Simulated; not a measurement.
# Bilayer T-MnO2: surface electronic structure, part 2 of 4

How far below the vacuum do the levels of bilayer T-MnO2 lie, and where along the normal do they sit?

DFT, PBEsol+U, plane-wave PAW, default files, scalar-relativistic.

So far. Step 2 (The crystal that the slab is cut from): This run is spin-polarised, with a net moment of 6.00 μB a cell.

### Step 3. Relaxing the atoms

System of this step: MnO2. The cell holds 6 atoms: 4 O and 2 Mn. Cell: a = 2.855 Å, b = 2.855 Å, c = 22.015 Å, α = 90.0°, β = 90.0°, γ = 120.0°. It derives from MnO2. How the cell was made: sheets cut from a layered crystal; 2 sheets. Regions: L1, 1 atom (1 O); L2, 1 atom (1 Mn); L3, 1 atom (1 O); mid, 1 atom (1 O); rest, 2 atoms (1 Mn and 1 O). Vacuum lies along c.

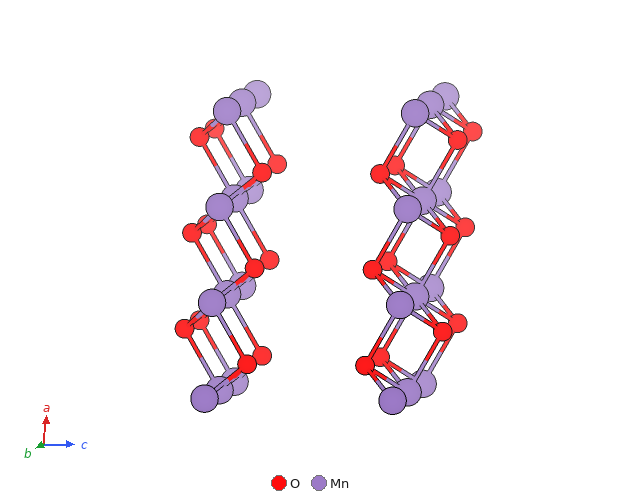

The cell of this step (oxygen red, manganese light purple). 3×2×1 cells are drawn. Some periodic images of atoms are drawn too.

Levels and vacuum steps follow bond lengths, so the atoms are relaxed first. A dispersion term is on, which sets the spacing of the sheets.

Input file input.yaml:

```yaml
crystal:
  lattice:
    - [2.854955437, 0.0, 0.0]
    - [-1.427477719, 2.472463935, 0.0]
    - [0.0, 0.0, 22.0150501733]
  atoms:
    - { symbol: O, position: [0.666666667, 0.333333333, 0.659323965] }
    - { symbol: Mn, position: [0.0, 0.0, 0.616076759], spin: 4.0 }
    - { symbol: O, position: [0.333333333, 0.666666667, 0.572829554] }
    - { symbol: O, position: [0.333333333, 0.666666667, 0.427170446] }
    - { symbol: Mn, position: [0.0, 0.0, 0.383923241], spin: 4.0 }
    - { symbol: O, position: [0.666666667, 0.333333333, 0.340676035] }
magnetization:
  spin_polarized: true
kpoints:
  mp_grid: { grid: [12, 12, 1] }
scf:
  occupations: { method: fermi_dirac, width: 0.05 }
  n_extra_bands: 8
hamiltonian:
  xc: pbesol
  pseudopotentials: { kind: paw }
  dispersion: d3bj
  hubbard: [{ species: Mn, l: d, u_eff: 3.9 }]
output:
  forces: true
  write_potential: true
  volumetric_format: []
relax:
  f_tol: 0.03
  max_steps: 45
```

On the command line:

```
> dft run input.yaml --threads 4 --pin off --max-ram 12288MiB --backend cpu --events-out ev --progress --plain --runs-dir out
```

Numbers of over 12 decimals in the logs are rounded to 6 here.

Output:

```text
[...]
Crystal: 6 atoms, lattice volume = 155.399 Å³
Basis set: ecut = 420 eV, 3061 PW (Γ), exchange–correlation on 40×40×300 points (8 copies of the dense FFT grid, shifted against one another)
Bands: 35, of which v1, the nominal top of the filled ones, is band 27 counted from 1 (26 counted from 0)
Symmetry: 12 space group operations
[...]
k-points: 19 of 144 (time reversal used)
[...]
Starting moments: Σ|m| = 8 μB on 2 of 6 sites
[...]
SCF iter   1: F=—  HF=-9979.455675 eV  |F-HF|=—  |Δ(HF+E_count)|=         —  Δρ=7.73e-2 (↑7.73e-2 ↓6.58e-2)  dr2=2.61e1  dr2_m=1.08e0  M=6.000 μB ∫|m|=7.318 μB  β_m=0.30  ethr=3.10e-3  ⟨swp⟩=9.1  Hψ=6221  notcnv=0
[...]
SCF iter  15: F=—  HF=-9976.056280 eV  |F-HF|=—  |Δ(HF+E_count)|=   1.50e-3  Δρ=2.02e-3 (↑2.02e-3 ↓1.10e-3)  dr2=1.22e-3  dr2_m=3.43e-3  M=6.000 μB ∫|m|=7.023 μB  β_m=0.30  ethr=3.18e-8  ⟨swp⟩=3.0  Hψ=2622  notcnv=0  defer=23
[...]
spin-set hold released at iteration 15 (site moments' squared step at or under half its running peak, from the soft ceiling on): the magnetisation degrees of freedom join the quasi-Newton model from the next iteration; the mixer history was flushed
SCF iter  16: F=—  HF=-9976.057423 eV  |F-HF|=—  |Δ(HF+E_count)|=   1.14e-3  Δρ=1.60e-3 (↑9.28e-4 ↓1.60e-3)  dr2=7.50e-4  dr2_m=2.25e-3  M=6.000 μB ∫|m|=7.007 μB  β_m=0.46  ethr=3.18e-8  ⟨swp⟩=3.1  Hψ=3157  notcnv=0  defer=23
[...]
SCF iter  20: F=-9976.060574 eV  HF=-9976.060566 eV  |F-HF|=8.54e-6  |Δ(HF+E_count)|=   7.76e-5  Δρ=4.31e-5 (↑3.76e-5 ↓4.31e-5)  dr2=1.76e-6  dr2_m=1.98e-6  M=6.000 μB ∫|m|=6.889 μB  ethr=3.18e-8  ⟨swp⟩=10.7  Hψ=11570  notcnv=0
SCF 1 converged in 20 iterations: F = -9976.060574 eV  dr2 = 1.76e-6
[...]
relax step   1: F+E_penalty+E_count = -9976.06057430 eV  Δ(F+E_penalty+E_count) = +0.000e0 eV  max|allowed force component| = 7.484e-2 eV/Å  Δτ_max = 0.0000 Å  (20 SCF iters, dr2 threshold 2.25e-5 eV, accepted)
[...]
Starting moments: Σ|m| = 8 μB on 2 of 6 sites; this step starts from the density that it was given
[...]
iter 1 solved again at ethr=2.37e-4 eV; its pass at ethr=3.10e-3 eV (dr2=1.28e-1 eV) is discarded
[...]
SCF iter  10: F=-9976.064403 eV  HF=-9976.064403 eV  |F-HF|=1.42e-8  |Δ(HF+E_count)|=   7.60e-8  Δρ=3.14e-6 (↑2.37e-6 ↓3.14e-6)  dr2=2.03e-8  dr2_m=5.48e-9  M=6.000 μB ∫|m|=6.899 μB  ethr=1.85e-10  ⟨swp⟩=10.7  Hψ=9299  notcnv=0
SCF 2 converged in 10 iterations: F = -9976.064403 eV  dr2 = 2.03e-8
[...]
relax step   2: F+E_penalty+E_count = -9976.06440336 eV  Δ(F+E_penalty+E_count) = -3.829e-3 eV  max|allowed force component| = 2.564e-2 eV/Å  Δτ_max = 0.1046 Å  (10 SCF iters, accepted)
NSCF: frozen V_eff on 19 k-points
the band table was solved once a step of the walk had ended and its energy, with any forces and stress, was formed, with the checks that follow a solve (6348 applications of the Hamiltonian). They found nothing against the state; the energy, forces and stress were not computed again (output.eigenvalues in the input reference)
WARN: The output density's exchange-correlation potential varies sharply where the density is thin. Do not read a vacuum level from v_tot or v_xc, or from such a field of the output density. On a cell that repeats whose density bears no net charge and no dipole along the vacuum's axis use v_es (v_loc + v_h of the components); under efield.dipole_correction with no amplitude use v_es + v_field, which holds any externa [...]
an SCF from antiferromagnetic starting moments (0.00, -4.00, 0.00, 0.00, 4.00, 0.00 Bohr magnetons, atom by atom) was not made, so that it is not known whether that order lies lower: the deck asks for what bars it, or types moments that do (magnetization.spin_polarized, in the input reference, names some of the keys), or the run goes by scf.lower_state_search: light, the default, which as a rule tries one only behind [...]
SCF converged after 10 iterations
Magnetization: 6.0000 μB (30.0000 up, 24.0000 down)
Absolute magnetization: 6.9025 μB (∫|ρ↑−ρ↓|, with the PAW one-centre terms)
[...]
Per-site moments (μB) at R_I (Å): [(-0.095813, 0.785694), (2.758466, 0.785584), (-0.095640, 0.785584), (-0.095640, 0.785584), (2.758466, 0.785584), (-0.095813, 0.785694)]
Free energy (F): -9976.064403 eV
[...]
Internal energy: -9976.064403 eV  (E = F + TS)
E sigma→0 (E₀):  -9976.064403 eV
Fermi energy:    -0.780718 eV
[...]
--- Forces (eV/Å), atoms counted from 1 ---
  atom   1  O     -0.00000000    -0.00000000     0.02563910
  atom   2  Mn     0.00000000     0.00000000    -0.00866239
  atom   3  O      0.00000000     0.00000000    -0.01279394
  atom   4  O      0.00000000     0.00000000     0.01279394
  atom   5  Mn     0.00000000     0.00000000     0.00866239
  atom   6  O     -0.00000000    -0.00000000    -0.02563910
  max |Σ_I F_I| component: 3.56e-17 eV/Å
--- Band table (eV; the first three rows and the last of 38) ---
  k-point 0 ↑: bands = [... 23 lower, -2.5768, -2.3814, -2.3814, -2.3595, -2.3595, -2.3529, -2.0870, 1.5337, ... 4 higher]
  k-point 1 ↑: bands = [... 23 lower, -2.7833, -2.7754, -2.4051, -2.3509, -2.3293, -2.1452, -1.9146, 1.2719, ... 4 higher]
  k-point 2 ↑: bands = [... 23 lower, -3.2891, -2.5262, -2.3447, -2.3233, -2.1727, -2.1353, -1.8563, 0.6760, ... 4 higher]
  k-point 18 ↓: bands = [... 23 lower, -3.5769, 1.4744, 1.4965, 1.9362, 1.9822, 1.9828, 2.0335, 2.9502, ... 4 higher]
Occupation matrices written to <dir>
--- The result so far, ahead of a search for a lower minimum behind the relaxation; the run's own can be another ---
--- Relaxed structure (2 steps of the walk, 2 accepted, 0 SCFs on fresh bases) ---
  F+E_penalty+E_count = -9976.06440336 eV   max|allowed force component| = 2.564e-2 eV/Å
  atoms:
    - { symbol: O, position: [0.666667, 0.333333, 0.654764] }
    - { symbol: Mn, position: [-6.661158940634849e-19, 0, 0.611408] }
    - { symbol: O, position: [0.333333, 0.666667, 0.568077] }
    - { symbol: O, position: [0.333333, 0.666667, 0.431923] }
    - { symbol: Mn, position: [6.661158940613654e-19, 0, 0.388592] }
    - { symbol: O, position: [0.666667, 0.333333, 0.345236] }
--- Search for a lower minimum behind the relaxation: the rows below count on from the relaxation's ---
SCF iter   1: F=—  HF=-9978.948040 eV  |F-HF|=—  |Δ(HF+E_count)|=         —  Δρ=8.16e-2 (↑8.16e-2 ↓6.47e-2)  dr2=2.59e1  dr2_m=1.51e0  M=6.000 μB ∫|m|=7.243 μB  β_m=0.30  ethr=3.10e-3  ⟨swp⟩=9.1  Hψ=6251  notcnv=0
[...]
SCF iter  16: F=-9976.064403 eV  HF=-9976.064403 eV  |F-HF|=5.71e-8  |Δ(HF+E_count)|=   2.10e-8  Δρ=2.64e-6 (↑2.41e-6 ↓2.64e-6)  dr2=6.38e-8  dr2_m=3.05e-9  M=6.000 μB ∫|m|=6.899 μB  ethr=1.85e-10  ⟨swp⟩=3.1  Hψ=3130  notcnv=0
SCF 1 converged in 16 iterations: F = -9976.064403 eV  dr2 = 6.38e-8
a single-point calculation of the run's input, under the relaxation's own `scf.mixing.negative_modes` where the relaxation goes by `scf.lower_state_search: light` itself or types `scf.max_iter`, was made at the relaxed geometry, from the atoms, in 16 SCF iterations in all. It converged +0.0 meV from the relaxation's final energy, with moments (-0.10, 2.76, -0.10, -0.10, 2.76, -0.10 Bohr magnetons, atom by atom), which does not count as lower, and the relaxation's result stands. No further magnetic order was relaxed to its end, and one can end lower (see `relax.adjacent_minimum`).
SCF converged after 10 iterations
Magnetization: 6.0000 μB (30.0000 up, 24.0000 down)
Absolute magnetization: 6.9025 μB (∫|ρ↑−ρ↓|, with the PAW one-centre terms)
[...]
Per-site moments (μB) at R_I (Å): [(-0.095813, 0.785694), (2.758466, 0.785584), (-0.095640, 0.785584), (-0.095640, 0.785584), (2.758466, 0.785584), (-0.095813, 0.785694)]
Free energy (F): -9976.064403 eV
[...]
Internal energy: -9976.064403 eV  (E = F + TS)
E sigma→0 (E₀):  -9976.064403 eV
Fermi energy:    -0.780718 eV
[...]
--- Forces (eV/Å), atoms counted from 1 ---
  atom   1  O     -0.00000000    -0.00000000     0.02563910
  atom   2  Mn     0.00000000     0.00000000    -0.00866239
  atom   3  O      0.00000000     0.00000000    -0.01279394
  atom   4  O      0.00000000     0.00000000     0.01279394
  atom   5  Mn     0.00000000     0.00000000     0.00866239
  atom   6  O     -0.00000000    -0.00000000    -0.02563910
  max |Σ_I F_I| component: 3.56e-17 eV/Å
--- Band table (eV; the first three rows and the last of 38) ---
  k-point 0 ↑: bands = [... 23 lower, -2.5768, -2.3814, -2.3814, -2.3595, -2.3595, -2.3529, -2.0870, 1.5337, ... 4 higher]
  k-point 1 ↑: bands = [... 23 lower, -2.7833, -2.7754, -2.4051, -2.3509, -2.3293, -2.1452, -1.9146, 1.2719, ... 4 higher]
  k-point 2 ↑: bands = [... 23 lower, -3.2891, -2.5262, -2.3447, -2.3233, -2.1727, -2.1353, -1.8563, 0.6760, ... 4 higher]
  k-point 18 ↓: bands = [... 23 lower, -3.5769, 1.4744, 1.4965, 1.9362, 1.9822, 1.9828, 2.0335, 2.9502, ... 4 higher]
--- Relaxed structure (2 steps of the walk, 2 accepted, 0 SCFs on fresh bases) ---
  F+E_penalty+E_count = -9976.06440336 eV   max|allowed force component| = 2.564e-2 eV/Å
  atoms:
    - { symbol: O, position: [0.666667, 0.333333, 0.654764] }
    - { symbol: Mn, position: [-6.661158940634849e-19, 0, 0.611408] }
    - { symbol: O, position: [0.333333, 0.666667, 0.568077] }
    - { symbol: O, position: [0.333333, 0.666667, 0.431923] }
    - { symbol: Mn, position: [6.661158940613654e-19, 0, 0.388592] }
    - { symbol: O, position: [0.666667, 0.333333, 0.345236] }
```

The job ended after 20 s (4 threads of Intel Xeon Platinum 8488C (Sapphire Rapids), shared host; peak memory 0.64 GiB).

The steps of the relaxation:

```csv
step,energy less that of the first step (eV),largest force component (eV/Å)
1,0.0000,0.0748
2,-0.0038,0.0256
2,-0.0038,0.0256
```

The run keeps the 12 symmetry operations that it works with, so distortions that break them were not tested.

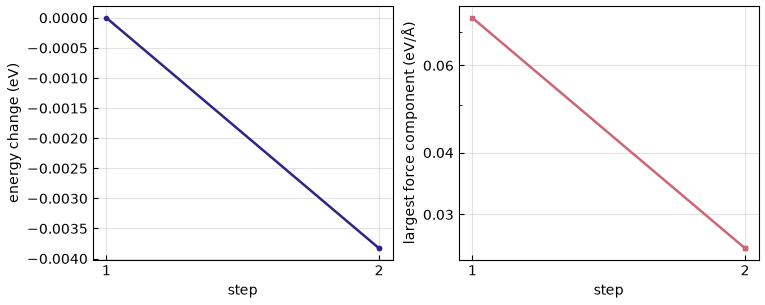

Energy and largest force along the relaxation.

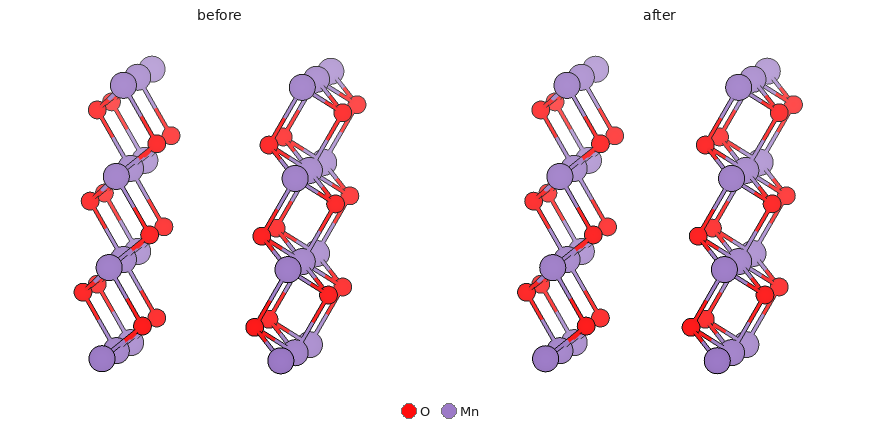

The structure before and after the relaxation, drawn at the same scale.

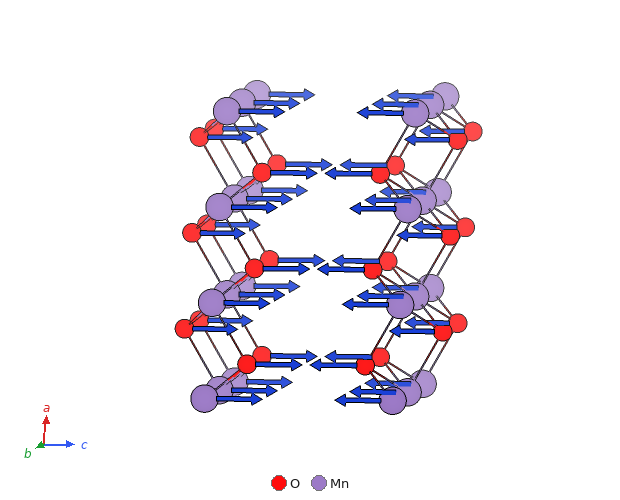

Displacements in the relaxation, exaggerated; the longest in the cell stands for 0.10 Å. 3×2×1 cells are drawn. Some periodic images of atoms are drawn too.

The atoms that moved most (Å):

```csv
atom,dx,dy,dz,length
O4,0.000,0.000,0.105,0.105
O3,0.000,0.000,-0.105,0.105
Mn2,0.000,0.000,-0.103,0.103
Mn5,0.000,0.000,0.103,0.103
O6,0.000,0.000,0.100,0.100
O1,0.000,0.000,-0.100,0.100
```

The relaxed structure:

```xyz
6
Lattice="2.8550 0.0000 0.0000 -1.4275 2.4725 0.0000 0.0000 0.0000 22.0151" Properties=species:S:1:pos:R:3
O     1.4275    0.8242   14.4147
Mn    0.0000    0.0000   13.4602
O     0.0000    1.6483   12.5062
O     0.0000    1.6483    9.5088
Mn    0.0000    0.0000    8.5549
O     1.4275    0.8242    7.6004
```

This step gave:

```yaml
free_energy: -9976.0644 eV
fermi_energy: -0.7807 eV
absolute_magnetization: 6.903 μB
site_moments: -0.09581, 2.758, -0.09564, -0.09564, 2.758, -0.09581 μB
symmetry_operations: 12
gap_on_the_k_mesh: 2.063 eV
ionisation_potential_upper_face: 8.323 eV
upper_vacuum_level_less_the_lowest_empty_level_kohn_sham_affinity: 6.26 eV
ionisation_potential_lower_face: 8.323 eV
```

The relaxation ends 0.6 meV an atom lower, with a largest force component of 0.026 eV/Å.

### Step 4. Layer-resolved bands, DOS and potential

The main run: bands along the zone's path, each state's share in the top and middle regions, the DOS and the planar potential.

Input file input.yaml:

```yaml
crystal:
  lattice:
    - [2.8549554369, 3.0e-10, 0.0]
    - [-1.4274777187, 2.4724639349, 0.0]
    - [0.0, 0.0, 22.0150501733]
  atoms:
    - { symbol: O, position: [0.6666666667, 0.3333333333, 0.6547635174] }
    - { symbol: Mn, position: [0.0, 0.0, 0.6114083331], spin: 4.0 }
    - { symbol: O, position: [0.3333333333, 0.6666666667, 0.5680772318] }
    - { symbol: O, position: [0.3333333333, 0.6666666667, 0.4319227682] }
    - { symbol: Mn, position: [0.0, 0.0, 0.3885916669], spin: 4.0 }
    - { symbol: O, position: [0.6666666667, 0.3333333333, 0.3452364826] }
magnetization:
  spin_polarized: true
kpoints:
  mp_grid: { grid: [18, 18, 1] }
scf:
  occupations: { method: fermi_dirac, width: 0.05 }
  n_extra_bands: 8
hamiltonian:
  xc: pbesol
  pseudopotentials: { kind: paw }
  hubbard: [{ species: Mn, l: d, u_eff: 3.9 }]
output:
  forces: true
  write_potential: true
  volumetric_format: []
  efg: { contact_densities: true }
  dos:
    projected: true
    de: 0.05
    e_range: [-30, 12]
    method: { smearing: { sigma: 0.15, scheme: gaussian } }
  eigenstates:
    kpoints:
      - [0.33333333, 0.33333333, 0.0]
      - [0.31666667, 0.31666667, 0.0]
      - [0.3, 0.3, 0.0]
      - [0.28333333, 0.28333333, 0.0]
      - [0.26666667, 0.26666667, 0.0]
      - [0.25, 0.25, 0.0]
      # [... 40 more points ...]
      - [0.36666667, 0.26666667, 0.0]
      - [0.35, 0.3, 0.0]
    e_range: [-8.0, 4.0]
    unfold:
      supercell_matrix: [[1, 0, 0], [0, 1, 0], [0, 0, 1]]
      layers:
        axis: 3
        edges: [0.163542, 0.420614, 0.575277, 0.575377, 0.836457]
```

Output:

```text
[...]
Crystal: 6 atoms, lattice volume = 155.399 Å³
Basis set: ecut = 420 eV, 3061 PW (Γ), exchange–correlation on 40×40×300 points (8 copies of the dense FFT grid, shifted against one another)
Bands: 35, of which v1, the nominal top of the filled ones, is band 27 counted from 1 (26 counted from 0)
Symmetry: 12 space group operations
[...]
k-points: 37 of 324 (time reversal used)
[...]
Starting moments: Σ|m| = 8 μB on 2 of 6 sites
[...]
SCF iter   1: F=—  HF=-9978.473574 eV  |F-HF|=—  |Δ(HF+E_count)|=         —  Δρ=8.16e-2 (↑8.16e-2 ↓6.47e-2)  dr2=2.59e1  dr2_m=1.51e0  M=6.000 μB ∫|m|=7.243 μB  β_m=0.30  ethr=3.10e-3  ⟨swp⟩=9.1  Hψ=12311  notcnv=0
[...]
SCF iter  15: F=-9975.590212 eV  HF=-9975.590213 eV  |F-HF|=3.18e-8  |Δ(HF+E_count)|=   3.47e-7  Δρ=5.13e-6 (↑5.13e-6 ↓2.84e-6)  dr2=4.89e-8  dr2_m=1.13e-8  M=6.000 μB ∫|m|=6.899 μB  ethr=1.85e-10  ⟨swp⟩=17.7  Hψ=24283  notcnv=0
SCF 1 converged in 15 iterations: F = -9975.590212 eV  dr2 = 4.89e-8
[...]
SCF converged after 15 iterations
Magnetization: 6.0000 μB (30.0000 up, 24.0000 down)
Absolute magnetization: 6.9028 μB (∫|ρ↑−ρ↓|, with the PAW one-centre terms)
[...]
Per-site moments (μB) at R_I (Å): [(-0.095840, 0.785694), (2.758511, 0.785584), (-0.095679, 0.785584), (-0.095679, 0.785584), (2.758511, 0.785584), (-0.095840, 0.785694)]
Free energy (F): -9975.590212 eV
[...]
Internal energy: -9975.590212 eV  (E = F + TS)
E sigma→0 (E₀):  -9975.590212 eV
Fermi energy:    -0.782275 eV
[...]
--- Forces (eV/Å), atoms counted from 1 ---
  atom   1  O     -0.00000000    -0.00000000     0.03911776
  atom   2  Mn    -0.00000000     0.00000000     0.03112747
  atom   3  O     -0.00000000     0.00000000    -0.00149017
  atom   4  O     -0.00000000     0.00000000     0.00149017
  atom   5  Mn     0.00000000     0.00000000    -0.03112747
  atom   6  O     -0.00000000    -0.00000000    -0.03911776
  max |Σ_I F_I| component: 7.42e-17 eV/Å
--- PAW observables at the nuclei: V_zz in 10²¹ V/m², potentials from the cell's mean, atoms counted from 1 ---
  atom   1  O  V_zz =    -3.068865   η = 0.0000   by run symmetry: allowed
            electrostatic potential = -613.014343 V   contact ρ = 2145.551102 e/Å³   contact ρ_s (e/Å³): all electrons +0.300446, valence +0.110606
  atom   2  Mn V_zz =    +1.821397   η = 0.0000   by run symmetry: allowed
[...]
atom   3  O  V_zz =    -3.051751   η = 0.0000   by run symmetry: allowed
[...]
atom   4  O  V_zz =    -3.051751   η = 0.0000   by run symmetry: allowed
[...]
atom   5  Mn V_zz =    +1.821397   η = 0.0000   by run symmetry: allowed
[...]
atom   6  O  V_zz =    -3.068865   η = 0.0000   by run symmetry: allowed
[...]
--- Band table (eV; the first three rows and the last of 74) ---
  k-point 0 ↑: bands = [... 23 lower, -2.5767, -2.3812, -2.3812, -2.3593, -2.3593, -2.3526, -2.0867, 1.5339, ... 4 higher]
  k-point 1 ↑: bands = [... 23 lower, -2.6422, -2.6284, -2.4578, -2.3656, -2.3440, -2.1919, -1.9729, 1.4133, ... 4 higher]
  k-point 2 ↑: bands = [... 23 lower, -2.9597, -2.7457, -2.3379, -2.3228, -2.3164, -2.1221, -1.8768, 1.0914, ... 4 higher]
  k-point 36 ↓: bands = [... 23 lower, -3.5769, 1.4748, 1.4968, 1.9365, 1.9825, 1.9831, 2.0338, 2.9506, ... 4 higher]
Occupation matrices written to <dir>
```

It took 22 s on 4 threads; peak memory 0.83 GiB.

Numbers from this step:

- free energy: -9975.5902 eV
- Fermi energy: -0.7823 eV
- site moments: -0.09584, 2.759, -0.09568, -0.09568, 2.759, -0.09584 μB
- gap on the k-mesh: 2.029 eV
- zero of energy: valence-band maximum
- share of occupied states in no projected shell: 0.0061 of the occupied states in the window
- ionisation potential, upper face: 8.319 eV
- upper vacuum level less the lowest empty level (Kohn–Sham affinity): 6.290 eV
- ionisation potential, lower face: 8.319 eV

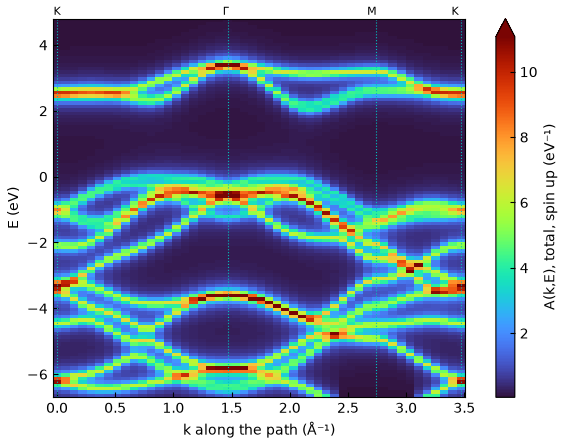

A(k,E), total, spin up over k along the path and E. Zero: valence-band maximum.

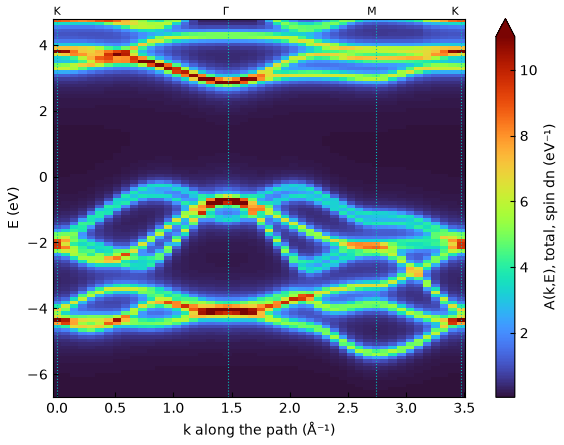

A(k,E), total, spin dn over k along the path and E. Zero: valence-band maximum.

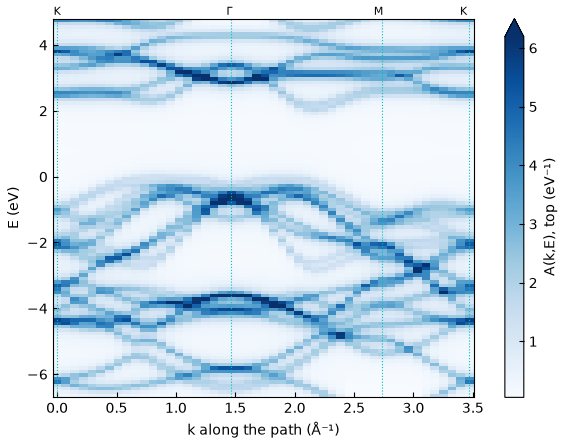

A(k,E), top over k along the path and E. Zero: valence-band maximum.

(Continued in part 3 of 4.)

[Logs are printed without paths, hosts, clocks, repeated set-up lines and the standing remarks that a program may print on its own settings, such as how far it seeks lower states.]

[Hosts, paths, dates, database ids (printed as entryN), source tags and the programs' standing remarks are cut or masked in the printed files.]

[Maps of the electrostatic potential energy from the program leave out the sawtooth potential of an applied field or a dipole correction, so their vacuum need not be flat; work functions include it.]
